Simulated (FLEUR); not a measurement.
# Magnetic state of TiBrO from several starts, part 3 of 3

Does TiBrO prefer parallel or opposed moments?

FLEUR MaX-R8.1; PBE with U = 3 eV on Ti d; all-electron FLAPW, Dirac cores, scalar-relativistic bands.

So far. Step 2 (Run 1 (ferro ++)): After 33 cycles the largest moment stands at 0.885 μB.

## 5. Start 4: antiferro q=(1/2,0,0) +-+-

An opposed order shows whether neighbours prefer unlike signs.

The cell is doubled to 12 atoms to hold this order. The mesh is halved along the doubled vector, so that both cells sample the same points. The k list default-1 (kpts.xml, not shown) is a Γ-centred 4×6×4 mesh.

Input file inp.xml:

```
<?xml version="1.0" encoding="UTF-8" standalone="no"?>
<fleurInput fleurInputVersion="0.39">
   <comment>
      TiBrO
   </comment>
   <calculationSetup>
      <cutoffs Kmax="4.4" Gmax="13.2" GmaxXC="13.2" numbands="0"/>
      <scfLoop itmax="120" minDistance="0.0001" maxIterBroyd="15" imix="Anderson" alpha="0.05" precondParam="0.0" spinf="2.0" sdNocoIR="T"/>
      <coreElectrons ctail="T" frcor="F" kcrel="0" coretail_lmax="0"/>
      <xcFunctional name="pbe" relativisticCorrections="F"/>
      <magnetism jspins="2"/>
      <soc l_soc="F" theta="0.0" phi="0.0" spav="F"/>
      <expertModes spex="0" secvar="F"/>
      <geometryOptimization l_f="F" forcealpha="1.0" forcemix="BFGS" epsdisp="0.00001" epsforce="0.00001"/>
      <ldaU l_linMix="F" mixParam="0.05" spinf="1.0"/>
   </calculationSetup>
   <cell>
      <bzIntegration valenceElectrons="100.0" mode="hist" fermiSmearingEnergy="0.00183747">
         <kPointListSelection listName="default-1"/>
         <xi:include xmlns:xi="http://www.w3.org/2001/XInclude" href="kpts.xml"> </xi:include>
      </bzIntegration>
      <xi:include xmlns:xi="http://www.w3.org/2001/XInclude" href="sym.xml"> </xi:include>
      <bulkLattice scale="1.0">
         <bravaisMatrix>
            <row-1>   13.1789499929603995     0.0000000000000000     0.0000000000000000</row-1>
            <row-2>    0.0000000000000000     7.1563928338601999     0.0000000000000000</row-2>
            <row-3>    0.0000000000000000     0.0000000000000000    16.1174741167133995</row-3>
         </bravaisMatrix>
      </bulkLattice>
   </cell>
   <atomSpecies>
      <species name="Titanium (1.002" element="Ti" atomicNumber="22">
         <mtSphere radius="2.3" gridPoints="761" logIncrement="0.016"/>
         <atomicCutoffs lmax="8" lnonsphr="6"/>
         <electronConfig flipSpins="F">
            <coreConfig>(1s1/2) (2s1/2) (2p1/2) (2p3/2)</coreConfig>
            <valenceConfig>(3s1/2) (3p1/2) (3p3/2) (4s1/2) (3d3/2) (3d5/2)</valenceConfig>
            <stateOccupation state="(3d3/2)" spinUp="0.4" spinDown="0.4"/>
            <stateOccupation state="(3d5/2)" spinUp="1.101" spinDown="0.099"/>
         </electronConfig>
         <energyParameters s="4" p="4" d="3" f="4"/>
         <ldaU l="2" U="3.0" J="0.0" l_amf="F"/>
         <lo type="SCLO" l="0" n="3" eDeriv="0"/>
         <lo type="SCLO" l="1" n="3" eDeriv="0"/>
      </species>
      <species name="Titanium (-1.002" element="Ti" atomicNumber="22">
         <mtSphere radius="2.3" gridPoints="761" logIncrement="0.016"/>
         <atomicCutoffs lmax="8" lnonsphr="6"/>
         <electronConfig flipSpins="F">
            <coreConfig>(1s1/2) (2s1/2) (2p1/2) (2p3/2)</coreConfig>
            <valenceConfig>(3s1/2) (3p1/2) (3p3/2) (4s1/2) (3d3/2) (3d5/2)</valenceConfig>
            <stateOccupation state="(3d3/2)" spinUp="0.4" spinDown="0.4"/>
            <stateOccupation state="(3d5/2)" spinUp="0.099" spinDown="1.101"/>
         </electronConfig>
         <energyParameters s="4" p="4" d="3" f="4"/>
         <ldaU l="2" U="3.0" J="0.0" l_amf="F"/>
         <lo type="SCLO" l="0" n="3" eDeriv="0"/>
         <lo type="SCLO" l="1" n="3" eDeriv="0"/>
      </species>
      <species name="Bromine (Br)" element="Br" atomicNumber="35">
         <mtSphere radius="2.39" gridPoints="791" logIncrement="0.016"/>
         <atomicCutoffs lmax="8" lnonsphr="6"/>
         <electronConfig flipSpins="F">
            <coreConfig>(1s1/2) (2s1/2) (2p1/2) (2p3/2) (3s1/2) (3p1/2) (3p3/2) (3d3/2) (3d5/2)</coreConfig>
            <valenceConfig>(4s1/2) (4p1/2) (4p3/2)</valenceConfig>
            <stateOccupation state="(4p1/2)" spinUp="0.833333" spinDown="0.833333"/>
            <stateOccupation state="(4p3/2)" spinUp="1.666667" spinDown="1.666667"/>
         </electronConfig>
         <energyParameters s="4" p="4" d="4" f="4"/>
      </species>
      <species name="Oxygen (O)" element="O" atomicNumber="8">
         <mtSphere radius="1.3" gridPoints="431" logIncrement="0.024"/>
         <atomicCutoffs lmax="6" lnonsphr="4"/>
         <electronConfig flipSpins="F">
            <coreConfig>(1s1/2)</coreConfig>
            <valenceConfig>(2s1/2) (2p1/2) (2p3/2)</valenceConfig>
            <stateOccupation state="(2p1/2)" spinUp="0.666667" spinDown="0.666667"/>
            <stateOccupation state="(2p3/2)" spinUp="1.333333" spinDown="1.333333"/>
         </electronConfig>
         <energyParameters s="2" p="2" d="3" f="4"/>
      </species>
   </atomSpecies>
   <atomGroups>
      <atomGroup species="Titanium (1.002">
         <relPos label="                   1">-1.000/8.000 1.000/4.000 .1108000000</relPos>
         <relPos label="                   3">1.000/8.000 -1.000/4.000 -.1108000000</relPos>
         <force calculate="T" relaxXYZ="TTT"/>
      </atomGroup>
      <atomGroup species="Titanium (-1.002">
         <relPos label="                   2">3.000/8.000 1.000/4.000 .1108000000</relPos>
         <relPos label="                   4">-3.000/8.000 -1.000/4.000 -.1108000000</relPos>
         <force calculate="T" relaxXYZ="TTT"/>
      </atomGroup>
      <atomGroup species="Bromine (Br)">
         <relPos label="                   5">1.000/8.000 1.000/4.000 .3280000000</relPos>
         <relPos label="                   7">-1.000/8.000 -1.000/4.000 -.3280000000</relPos>
         <force calculate="T" relaxXYZ="TTT"/>
      </atomGroup>
      <atomGroup species="Bromine (Br)">
         <relPos label="                   6">-3.000/8.000 1.000/4.000 .3280000000</relPos>
         <relPos label="                   8">3.000/8.000 -1.000/4.000 -.3280000000</relPos>
         <force calculate="T" relaxXYZ="TTT"/>
      </atomGroup>
      <atomGroup species="Oxygen (O)">
         <relPos label="                   9">1.000/8.000 1.000/4.000 -.0550000000</relPos>
         <relPos label="                  11">-1.000/8.000 -1.000/4.000 .0550000000</relPos>
         <force calculate="T" relaxXYZ="TTT"/>
      </atomGroup>
      <atomGroup species="Oxygen (O)">
         <relPos label="                  10">-3.000/8.000 1.000/4.000 -.0550000000</relPos>
         <relPos label="                  12">3.000/8.000 -1.000/4.000 .0550000000</relPos>
         <force calculate="T" relaxXYZ="TTT"/>
      </atomGroup>
   </atomGroups>
   <output dos="F" band="F" slice="F">
      <bandDOS minEnergy="-.5*Htr" maxEnergy="0.5*Htr" sigma="0.015" storeEVData="T"/>
      <plotting iplot="0" polar="F">
         <plot TwoD="T" vec1="  1.0  0.0  0.0" vec2="  0.0  1.0  0.0" vec3="  0.0  0.0  1.0" zero="  0.0  0.0  0.0" file="plot"/>
      </plotting>
      <moessbauerParams electricFieldGradient="F" isomerShift="F" coreHyperfine="F" valenceHyperfine="F"/>
   </output>
</fleurInput>
```

Input file crystal.txt:

```
TiBrO
&input film=F cartesian=F /
6.97400000000  0.00000000000  0.00000000000
0.00000000000  3.78700000000  0.00000000000
0.00000000000  0.00000000000  8.52900000000
1.8897261246
1.0 1.0 1.0

12
22 0.00000000000  0.50000000000  0.11080000000 : 1.002
22 0.50000000000  0.50000000000  0.11080000000 : -1.002
22 0.25000000000  0.00000000000  0.88920000000 : 1.002
22 0.75000000000  0.00000000000  0.88920000000 : -1.002
35 0.25000000000  0.50000000000  0.32800000000
35 0.75000000000  0.50000000000  0.32800000000
35 0.00000000000  0.00000000000  0.67200000000
35 0.50000000000  0.00000000000  0.67200000000
8 0.25000000000  0.50000000000  0.94500000000
8 0.75000000000  0.50000000000  0.94500000000
8 0.00000000000  0.00000000000  0.05500000000
8 0.50000000000  0.00000000000  0.05500000000

&kpt div1=4 div2=6 div3=4 gamma=T /
```

Launch:

```
$ OMP_NUM_THREADS=1 inpgen -f crystal.txt > inpgen.log  # inp.xml is then edited as shown
$ OMP_NUM_THREADS=1 mpirun -n 4 fleur_MPI > fleur.log
```

What it wrote:

```text
[banner, memory and clock lines left out]
Welcome to FLEUR        (www.flapw.de)
      MaX-Release 8.1          (www.max-centre.eu)

 ========== k-point set info ==========
 Selected k-point list: default-1
 k-point list type: mesh
 4 x 6 x 4
 Number of k points: 40

 [... set-up left out ...]
 no density matrix found ... skipping LDA+U
 Reset of history
 Iteration:     1   Distance:      17.17878207 me/bohr^3
 Iteration:     2   Distance:      15.85440429 me/bohr^3
 Iteration:     3   Distance:      13.54554586 me/bohr^3
 Iteration:     4   Distance:       7.40827149 me/bohr^3
[...]
[... left out ...]
            <freeEnergy value="-14143.1468358381"/>
            <extrapolationTo0K value="-14143.1458669522"/>
         </totalEnergy>
         [... left out ...]
         <ldaUDensityMatrixConvergence>
            <distance spin="1" distance="0.257686"/>
            <distance spin="2" distance="0.257686"/>
         </ldaUDensityMatrixConvergence>
         <densityConvergence units="me/bohr^3">
            <chargeDensity spin="1" distance="0.8645266333"/>
            <chargeDensity spin="2" distance="0.8645266354"/>
            <overallChargeDensity distance="1.1796173113"/>
            <spinDensity distance="1.2641709556"/>
         </densityConvergence>
      </iteration>
```

Run time: 34 min. Hardware: 4 MPI ranks of Arm Neoverse V1, shared host; peak memory 1.3 GiB.

The run was cut off at its time limit.

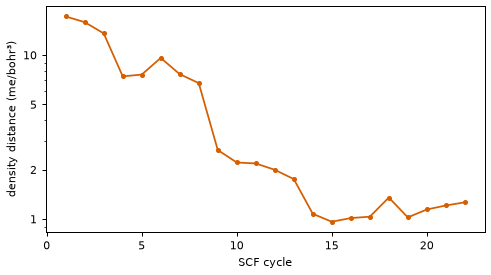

Distance of input and output densities by cycle.

After 22 cycles the density distance stands at 1.3 me/bohr³, above the threshold of 0.0001.

## 6. Start 5: no spin polarisation

A spinless run shows what the cell costs with no moments; under a U that can hold a penalty on part-filled orbitals beside the lost exchange.

The k list default-1 (kpts.xml, not shown) is a Γ-centred 8×6×4 mesh.

Input file inp.xml:

```
<?xml version="1.0" encoding="UTF-8" standalone="no"?>
<fleurInput fleurInputVersion="0.39">
   <comment>
      TiBrO
   </comment>
   <calculationSetup>
      <cutoffs Kmax="4.4" Gmax="13.2" GmaxXC="13.2" numbands="0"/>
      <scfLoop itmax="120" minDistance="0.0001" maxIterBroyd="15" imix="Anderson" alpha="0.05" precondParam="0.0" spinf="2.0" sdNocoIR="T"/>
      <coreElectrons ctail="T" frcor="F" kcrel="0" coretail_lmax="0"/>
      <xcFunctional name="pbe" relativisticCorrections="F"/>
      <magnetism jspins="1"/>
      <soc l_soc="F" theta="0.0" phi="0.0" spav="F"/>
      <expertModes spex="0" secvar="F"/>
      <geometryOptimization l_f="F" forcealpha="1.0" forcemix="BFGS" epsdisp="0.00001" epsforce="0.00001"/>
      <ldaU l_linMix="F" mixParam="0.05" spinf="1.0"/>
   </calculationSetup>
   <cell>
      <bzIntegration valenceElectrons="50.0" mode="hist" fermiSmearingEnergy="0.00183747">
         <kPointListSelection listName="default-1"/>
         <xi:include xmlns:xi="http://www.w3.org/2001/XInclude" href="kpts.xml"> </xi:include>
      </bzIntegration>
      <xi:include xmlns:xi="http://www.w3.org/2001/XInclude" href="sym.xml"> </xi:include>
      <bulkLattice scale="1.0">
         <bravaisMatrix>
            <row-1>    6.5894749964801997     0.0000000000000000     0.0000000000000000</row-1>
            <row-2>    0.0000000000000000     7.1563928338601999     0.0000000000000000</row-2>
            <row-3>    0.0000000000000000     0.0000000000000000    16.1174741167133995</row-3>
         </bravaisMatrix>
      </bulkLattice>
   </cell>
   <atomSpecies>
      <species name="Titanium (Ti)" element="Ti" atomicNumber="22">
         <mtSphere radius="2.3" gridPoints="761" logIncrement="0.016"/>
         <atomicCutoffs lmax="8" lnonsphr="6"/>
         <electronConfig flipSpins="F">
            <coreConfig>(1s1/2) (2s1/2) (2p1/2) (2p3/2)</coreConfig>
            <valenceConfig>(3s1/2) (3p1/2) (3p3/2) (4s1/2) (3d3/2) (3d5/2)</valenceConfig>
            <stateOccupation state="(3d3/2)" spinUp="0.400000" spinDown="0.400000"/>
            <stateOccupation state="(3d5/2)" spinUp="0.600000" spinDown="0.600000"/>
         </electronConfig>
         <energyParameters s="4" p="4" d="3" f="4"/>
         <ldaU l="2" U="3.0" J="0.0" l_amf="F"/>
         <lo type="SCLO" l="0" n="3" eDeriv="0"/>
         <lo type="SCLO" l="1" n="3" eDeriv="0"/>
      </species>
      <species name="Bromine (Br)" element="Br" atomicNumber="35">
         <mtSphere radius="2.39" gridPoints="791" logIncrement="0.016"/>
         <atomicCutoffs lmax="8" lnonsphr="6"/>
         <electronConfig flipSpins="F">
            <coreConfig>(1s1/2) (2s1/2) (2p1/2) (2p3/2) (3s1/2) (3p1/2) (3p3/2) (3d3/2) (3d5/2)</coreConfig>
            <valenceConfig>(4s1/2) (4p1/2) (4p3/2)</valenceConfig>
            <stateOccupation state="(4p1/2)" spinUp="0.833333" spinDown="0.833333"/>
            <stateOccupation state="(4p3/2)" spinUp="1.666667" spinDown="1.666667"/>
         </electronConfig>
         <energyParameters s="4" p="4" d="4" f="4"/>
      </species>
      <species name="Oxygen (O)" element="O" atomicNumber="8">
         <mtSphere radius="1.3" gridPoints="431" logIncrement="0.024"/>
         <atomicCutoffs lmax="6" lnonsphr="4"/>
         <electronConfig flipSpins="F">
            <coreConfig>(1s1/2)</coreConfig>
            <valenceConfig>(2s1/2) (2p1/2) (2p3/2)</valenceConfig>
            <stateOccupation state="(2p1/2)" spinUp="0.666667" spinDown="0.666667"/>
            <stateOccupation state="(2p3/2)" spinUp="1.333333" spinDown="1.333333"/>
         </electronConfig>
         <energyParameters s="2" p="2" d="3" f="4"/>
      </species>
   </atomSpecies>
   <atomGroups>
      <atomGroup species="Titanium (Ti)">
         <relPos label="                   1">-1.000/4.000 1.000/4.000 .1108000000</relPos>
         <relPos label="                   2">1.000/4.000 -1.000/4.000 -.1108000000</relPos>
         <force calculate="T" relaxXYZ="TTT"/>
      </atomGroup>
      <atomGroup species="Bromine (Br)">
         <relPos label="                   3">1.000/4.000 1.000/4.000 .3280000000</relPos>
         <relPos label="                   4">-1.000/4.000 -1.000/4.000 -.3280000000</relPos>
         <force calculate="T" relaxXYZ="TTT"/>
      </atomGroup>
      <atomGroup species="Oxygen (O)">
         <relPos label="                   5">1.000/4.000 1.000/4.000 -.0550000000</relPos>
         <relPos label="                   6">-1.000/4.000 -1.000/4.000 .0550000000</relPos>
         <force calculate="T" relaxXYZ="TTT"/>
      </atomGroup>
   </atomGroups>
   <output dos="F" band="F" slice="F">
      <bandDOS minEnergy="-.5*Htr" maxEnergy="0.5*Htr" sigma="0.015" storeEVData="T"/>
      <plotting iplot="0" polar="F">
         <plot TwoD="T" vec1="  1.0  0.0  0.0" vec2="  0.0  1.0  0.0" vec3="  0.0  0.0  1.0" zero="  0.0  0.0  0.0" file="plot"/>
      </plotting>
      <moessbauerParams electricFieldGradient="F" isomerShift="F" coreHyperfine="F" valenceHyperfine="F"/>
   </output>
</fleurInput>
```

Input file crystal.txt:

```
TiBrO
&input film=F cartesian=F /
3.48700000000  0.00000000000  0.00000000000
0.00000000000  3.78700000000  0.00000000000
0.00000000000  0.00000000000  8.52900000000
1.8897261246
1.0 1.0 1.0

6
22 0.00000000000  0.50000000000  0.11080000000
22 0.50000000000  0.00000000000  0.88920000000
35 0.50000000000  0.50000000000  0.32800000000
35 0.00000000000  0.00000000000  0.67200000000
8 0.50000000000  0.50000000000  0.94500000000
8 0.00000000000  0.00000000000  0.05500000000

&kpt div1=8 div2=6 div3=4 gamma=T /
```

What it wrote:

```text
[banner, memory and clock lines left out]
Welcome to FLEUR        (www.flapw.de)
      MaX-Release 8.1          (www.max-centre.eu)

 ========== k-point set info ==========
 Selected k-point list: default-1
 k-point list type: mesh
 8 x 6 x 4
 Number of k points: 60

 [... set-up left out ...]
 no density matrix found ... skipping LDA+U
 Reset of history
 Iteration:     1   Distance:      17.22401271 me/bohr^3
 Iteration:     2   Distance:      15.93384679 me/bohr^3
 Iteration:     3   Distance:      13.58611529 me/bohr^3
 Iteration:     4   Distance:       6.80172082 me/bohr^3
[...]
<sumOfEigenvalues value="    -4100.9684935055">
               <coreElectrons value="-4079.1459947208"/>
               <valenceElectrons value="-21.8224987847"/>
            </sumOfEigenvalues>
         [... left out ...]
            <freeEnergy value="-7071.5616408852"/>
            <extrapolationTo0K value="-7071.5610046380"/>
         </totalEnergy>
         [... left out ...]
         <ldaUDensityMatrixConvergence>
            <distance spin="1" distance="0.000010"/>
         </ldaUDensityMatrixConvergence>
         <densityConvergence units="me/bohr^3">
            <chargeDensity spin="1" distance="0.0000634277"/>
         </densityConvergence>
      </iteration>
```

The job ended after 4.5 min (4 MPI ranks; peak memory 0.43 GiB; 18 min of CPU time).

This step gave:

```yaml
free_energy: -192426.9952 eV
program_s_band_gap_on_this_mesh_in_a_metal_only_a_level_spacing: 1.64e-4 eV
final_state: non-magnetic (no spin polarisation)
```

It lies 624 meV a seeded atom over the first start.

## 7. Energies of the orders

Free energies are divided by the number of seeded atoms, so that cells of unlike size compare. Wavevectors q in the names are fractions of the primitive cell's reciprocal vectors.

Orders:

```tsv
start	final state	typed order kept	energy over the lowest (meV a seeded atom)	largest sphere moment (μB)	net moment (μB a primitive cell)	mesh matched	CPU time (s)
ferro ++	ferromagnetic	yes	0	0.8854	2	yes	2224
no spin polarisation	non-magnetic	-	624.4	0	0	yes	1083
```

## 8. Summary of results

| Quantity | Value |
| --- | --- |
| lower run | with moments |
| largest site spin moment | 0.885 μB |
| next finished state | non-magnetic, 624 meV a seeded atom higher |
| spinless run over the lowest (under a U no clean measure of the moments) | 624 meV a seeded atom |

**Reading.** No opposed order could be compared. The parallel start holds moments up to 0.885 μB. 3 starts gave no converged result and are missing from the ranking; a lower order may hide there. Under a U a spinless run can be left with part-filled orbitals, which the U penalises, or fall into a low-spin state, so its energy is no clean measure of what the moments gain. No antiferromagnetic order was obtained, so the session says nothing on how the moments order.

[Logs and program files are shortened in this print: banners, set-up blocks, solver, clock and traceback lines can be left out without a mark of their own.]

[Logs are printed without paths, hosts, clocks, repeated set-up lines and the standing remarks that a program may print on its own settings, such as how far it seeks lower states.]

[Hosts, paths, dates, database ids (printed as entryN), source tags and the programs' standing remarks are cut or masked in the printed files.]

[Where a cell is said to come from a database of computed structures, the database is the Materials Project.]
